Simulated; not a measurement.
# MgTe (F-43m): phonons and vibrational spectra, part 2 of 3

Aim: the vibrations of MgTe (F-43m), their spectra, and whether the structure is stable.

DFT PBE+D3(BJ), scalar-relativistic, plane waves, PAW; PAW set soft_1.

So far. Step 3 (Tight relaxation): The forces vanish by symmetry and the pressure is -0.009 GPa, within the tolerances set. The cell now holds 32.95 Å³/atom. The relaxed cell has a = 6.412 Å (conventional setting).

## (4) Zone-centre response

The zone centre comes first: it holds the modes that light can see, as far as symmetry allows. The response to a homogeneous field gives the Born charges and the dielectric tensor, and its change with displacement the Raman tensors.

input.yaml

```yaml
crystal:
  lattice:
    - [0.0, 3.205848727, 3.205848727]
    - [3.205848727, 0.0, 3.205848727]
    - [3.205848727, 3.205848727, 0.0]
  atoms:
    - { symbol: Mg, position: [0.0, 0.0, 0.0] }
    - { symbol: Te, position: [0.75, 0.75, 0.75] }
kpoints:
  mp_grid: { grid: [8, 8, 8] }
hamiltonian:
  xc: pbe
  dispersion: d3bj
  pseudopotentials: { kind: paw, paw: { folder: soft_1 } }
scf:
  occupations: { method: fixed }
output:
  eigenvalues: true
phonons:
  method: dfpt
  dielectric: true
  rigid_motions: translations
  raman: true
```

The run is started by

```bash
dft run input.yaml --threads 4 --pin off --max-ram 10240MiB --backend cpu --events-out ev --progress --plain --runs-dir out
```

Numbers of over 12 decimals in the logs are rounded to 6 here.

The log of the run:

```text
[...]
Crystal: 2 atoms, lattice volume = 65.896 Å³
Basis set: ecut = 420 eV, 1243 PW (Γ), exchange–correlation on 64×64×64 points (8 copies of the dense FFT grid, shifted against one another)
Bands: 17, of which v1, the nominal top of the filled ones, is band 13 counted from 1 (12 counted from 0)
Symmetry: 24 space group operations
k-points: 95 of 512 (irreducible under 4 space group operations, time reversal used)
[...]
SCF iter   1: F=—  HF=-8906.212108 eV  |F-HF|=—  |Δ(HF+E_count)|=         —  Δρ=2.77e-2  dr2=3.62e-1  ethr=3.10e-3  ⟨swp⟩=5.0  Hψ=7955  notcnv=0  defer=181
[...]
SCF iter   8: F=-8906.200168 eV  HF=-8906.200168 eV  |F-HF|=9.64e-11  |Δ(HF+E_count)|=   8.44e-9  Δρ=3.59e-7  dr2=9.76e-11  ethr=1.00e-12  ⟨swp⟩=10.7  Hψ=12897  notcnv=0
SCF 1 converged in 8 iterations: F = -8906.200168 eV  dr2 = 9.76e-11
[...]
DFPT response loops at Γ: preconditioner auto → none (the input reference at scf.mixing.eps_inf says where Resta's filter doesn't serve); β = 0.50; Broyden in place of MSR1
── the response to a field inside a basis, on 8×8×8 k-points: an SCF that follows is theirs, and a resumed run solves both again ──
Bands: 14, of which v1, the nominal top of the filled ones, is band 13 counted from 1 (12 counted from 0)
k-points: 60
[...]
Eigensolver: Dense (60 Hₖ)
SCF iter   1: F=—  HF=-8906.194339 eV  |F-HF|=—  |Δ(HF+E_count)|=         —  Δρ=7.71e-5  dr2=1.12e-6  ethr=1.00e-1
[...]
SCF iter   5: F=-8906.194343 eV  HF=-8906.194343 eV  |F-HF|=4.55e-11  |Δ(HF+E_count)|=  7.29e-10  Δρ=1.86e-7  dr2=1.23e-11  ethr=1.17e-12
SCF 1 converged in 5 iterations: F = -8906.194343 eV  dr2 = 1.23e-11
[...]
SCF converged after 8 iterations
Free energy (F): -8906.200168 eV
[...]
Internal energy: -8906.200168 eV  (E = F + TS)
E sigma→0 (E₀):  -8906.200168 eV
Fermi energy:    4.509808 eV
[...]
--- Band table (eV; the first three rows and the last of 95) ---
  k-point 0: bands = [... 9 lower, -5.7572, 4.5098, 4.5098, 4.5098, 7.0382, 10.0180, 10.0180, 10.0180]
  k-point 1: bands = [... 9 lower, -5.6788, 3.7203, 4.4371, 4.4371, 7.6857, 9.9683, 10.1907, 10.1907]
  k-point 2: bands = [... 9 lower, -5.4743, 2.4952, 4.2776, 4.2776, 8.0450, 10.3499, 10.3499, 10.7023]
  k-point 94: bands = [... 9 lower, -4.9167, 1.7709, 2.5767, 3.0195, 9.0944, 10.2556, 10.7667, 10.9406]
--- Phonons (Γ-DFPT): 2 representative perturbations + reference, on 95 of 512 k-points (Σ response iterations 6) ---
  k mesh reduced under 4 symmetry operations, with k and −k counted as one. Each operation leaves every solved perturbation unchanged. A smaller set is not considered because the run solves the response to a homogeneous field
  ASR residual: 6.437e-4 → 0.000e0 eV/Å²; symmetrization residual: 2.683e-6 eV/Å²
  pairwise dispersion correction: d3bj (s6 = 1.0, s8 = 0.7875, a1 = 0.4289, a2_bohr = 4.4407), with the weights of each atom's references fixed at the reference crystal's, and the forces and stress that the weights' published response gives there kept as a pressure on the atom's counted neighbours (hamiltonian.dispersion)
  ASR residual per site (eV/Å²): 1.71e-4 6.44e-4
  Γ frequencies (cm⁻¹): 0.00 0.00 0.00 245.07 245.07 245.07
  ε∞ (high-frequency dielectric tensor):
        5.517515    -0.000000    -0.000000
       -0.000000     5.517515     0.000000
       -0.000000     0.000000     5.517515
  ε⁰ (static dielectric tensor: ions relaxed, cell fixed):
        7.713388    -0.000000    -0.000000
       -0.000000     7.713388     0.000000
       -0.000000     0.000000     7.713388
  ε⁰ − ε∞ (ionic part):
        2.195872     0.000000    -0.000000
        0.000000     2.195872     0.000000
       -0.000000     0.000000     2.195872
  softest optical mode at Γ: 245.07 cm⁻¹; the repairs (sum rule, projections) moved no ω² at Γ by more than (1.44 cm⁻¹)²
  Born effective charges Z* (e; rows j = field, columns β = displacement):
    site 0:
         1.89889    0.00000   -0.00000
        -0.00000    1.89889    0.00000
        -0.00000    0.00000    1.89889
    site 1:
        -1.89889   -0.00000    0.00000
         0.00000   -1.89889   -0.00000
         0.00000   -0.00000   -1.89889
  Z* charge neutrality: 7.114e-4 e pre-enforcement
  solved inside a basis spanned on kpoints, on 8×8×8 k-points transformed towards the longest dipole: ε∞ is read to err by 1.5e-2, Z* by 1.7e-2 e (field_mesh: kpoints solves on kpoints); Z* is corrected for what the basis lacks
  Raman tensors (in the event stream and the table raman_tensors.tsv): an entry may err by 2.8e-2 Å², one of the second-order susceptibility by 5.5e-1 pm/V (basis, points and sum rule); their sum over the sites missed zero by 1.617e-4 Å² ahead of its enforcement
  optical modes at Γ without the LO–TO term, one row a degenerate level:
      ω (cm⁻¹)  modes    IR ((D/Å)²/amu)  static Raman (Å⁴/amu)  depolarisation
        245.07      3            12.2239                 7.4196           0.750
  optical modes at Γ + LO–TO along q̂ = [1.0000, 0.0000, 0.0000]:
      ω (cm⁻¹)  modes    IR ((D/Å)²/amu)  static Raman (Å⁴/amu)  depolarisation
        245.07      2             8.1492                 4.9464           0.750
        289.76      1             4.0746                21.0915           0.750
  optical modes at Γ + LO–TO along q̂ = [0.0000, 1.0000, 0.0000]:
      ω (cm⁻¹)  modes    IR ((D/Å)²/amu)  static Raman (Å⁴/amu)  depolarisation
        245.07      2             8.1492                 4.9464           0.750
        289.76      1             4.0746                21.0915           0.750
  optical modes at Γ + LO–TO along q̂ = [0.0000, 0.0000, 1.0000]:
      ω (cm⁻¹)  modes    IR ((D/Å)²/amu)  static Raman (Å⁴/amu)  depolarisation
        245.07      2             8.1492                 4.9464           0.750
        289.76      1             4.0746                21.0915           0.750
```

It took 75 s on 4 threads of Arm Neoverse V2, shared host; peak memory 1 GiB.

This step gave:

* sum-rule residual before enforcement: 6.44e-4 eV/Å²
* miss of the charge sum rule: 7.11e-4 e
* estimated error of the dielectric tensor: 0.01545
* estimated error of the Born charges: 0.01716 e
* point group: -43m
* highest optical mode at the zone centre (no LO-TO term): 245.1 cm⁻¹
* lowest optical zone-centre mode: 245.1 cm⁻¹
* mean high-frequency dielectric constant: 5.518
* largest Born charge (third of the trace): 1.899 e
* mean static dielectric constant: 7.713
* top of the zone-centre spectrum with the field: 289.8 cm⁻¹

Without the LO-TO term. Patterns of degenerate modes are one choice out of their space. Modes at Γ, with each element's share of the kinetic energy:

```
mode  frequency (cm⁻¹)  symmetry  Mg %  Te %
   1               0.0  acoustic    16    84
   2               0.0  acoustic    16    84
   3               0.0  acoustic    16    84
   4             245.1        T2    84    16
   5             245.1        T2    84    16
   6             245.1        T2    84    16
```

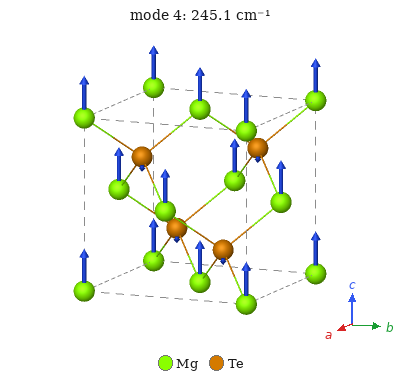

Displacement patterns of mode 4 at Γ; arrows are exaggerated. Bonds to atoms that aren't drawn are left out. Some periodic images of atoms are drawn too.

Optical modes at the zone centre, without and with the macroscopic field of the longitudinal modes; each column is sorted by frequency, so a row need not hold one and the same mode. Modes with and without the field, by row:

```
rank among optical modes  no field (cm⁻¹)  q along (1, 0, 0) (cm⁻¹)
                       1            245.1                     245.1
                       2            245.1                     245.1
                       3            245.1                     289.8
```

Born charge (rows field, columns displacement) (e), principal values of the symmetric part by kind of site:

```
atom  atoms with these values    low  middle   high   mean
 Mg1                        1   1.90    1.90   1.90   1.90
 Te2                        1  -1.90   -1.90  -1.90  -1.90
```

In full for Te2:

```
-1.90  0.00  0.00
 0.00 -1.90  0.00
 0.00  0.00 -1.90
```

High-frequency dielectric tensor:

```
5.52 0.00 0.00
0.00 5.52 0.00
0.00 0.00 5.52
```

Static dielectric tensor (ions relaxed, fixed cell):

```
7.71 0.00 0.00
0.00 7.71 0.00
0.00 0.00 7.71
```

Transverse modes. Infrared lines, with heights relative to the strongest:

```
position (cm⁻¹)  label  relative intensity
            245     T2                 100
```

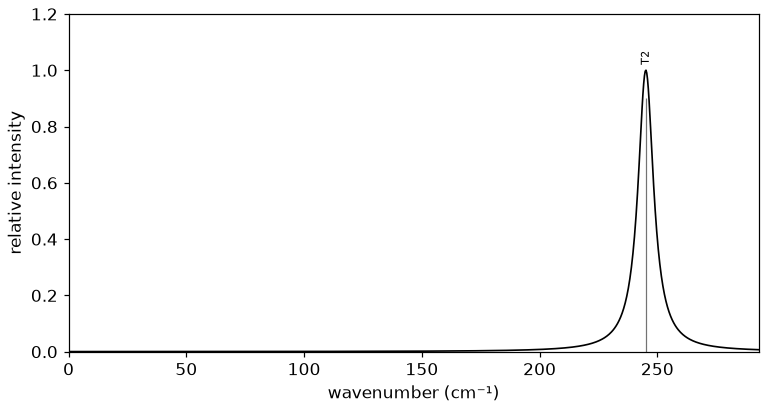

The infrared spectrum, broadened with Lorentzians of width 8 cm⁻¹; bars mark the lines.

Activity x (w_L - w)^4 (n + 1)/w, 532 nm, 300 K; modes without the macroscopic field alone. Raman lines, with heights relative to the strongest:

```
position (cm⁻¹)  label  relative intensity
            245     T2                 100
```

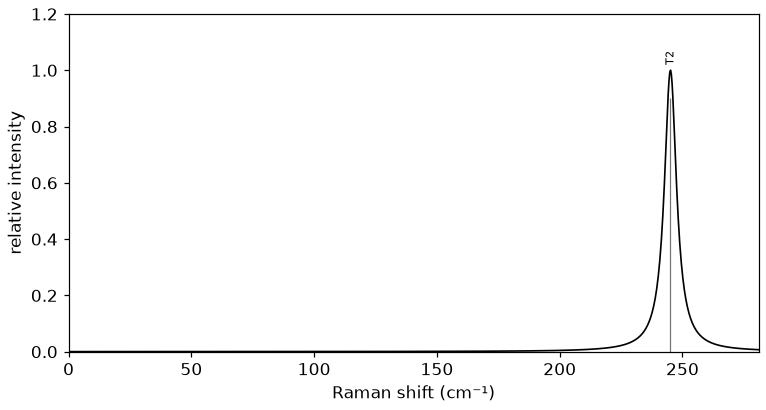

The Raman spectrum, broadened with Lorentzians of width 6 cm⁻¹; bars mark the lines.

Static second-order susceptibility (pm/V), twice the coefficient d of second-harmonic generation. Second order susceptibility, by row:

```
field along  xx  yy  zz      yz      xz      xy
          x   0   0   0  -30.04       0       0
          y   0   0   0       0  -30.04       0
          z   0   0   0       0       0  -30.04
```

Before it was imposed, the acoustic sum rule was missed by 6.4e-4 eV/Å² and the charge sum rule by 7.1e-4 e. Small misses are needed for a sound result but don't prove that mesh and cutoff are converged. The lowest optical mode is real, 245 cm⁻¹.

[end of part 2 of 3]

[Logs are printed without paths, hosts, clocks, repeated set-up lines and the standing remarks that a program may print on its own settings, such as how far it seeks lower states.]

[Hosts, paths, dates, database ids (printed as entryN), source tags and the programs' standing remarks are cut or masked in the printed files.]
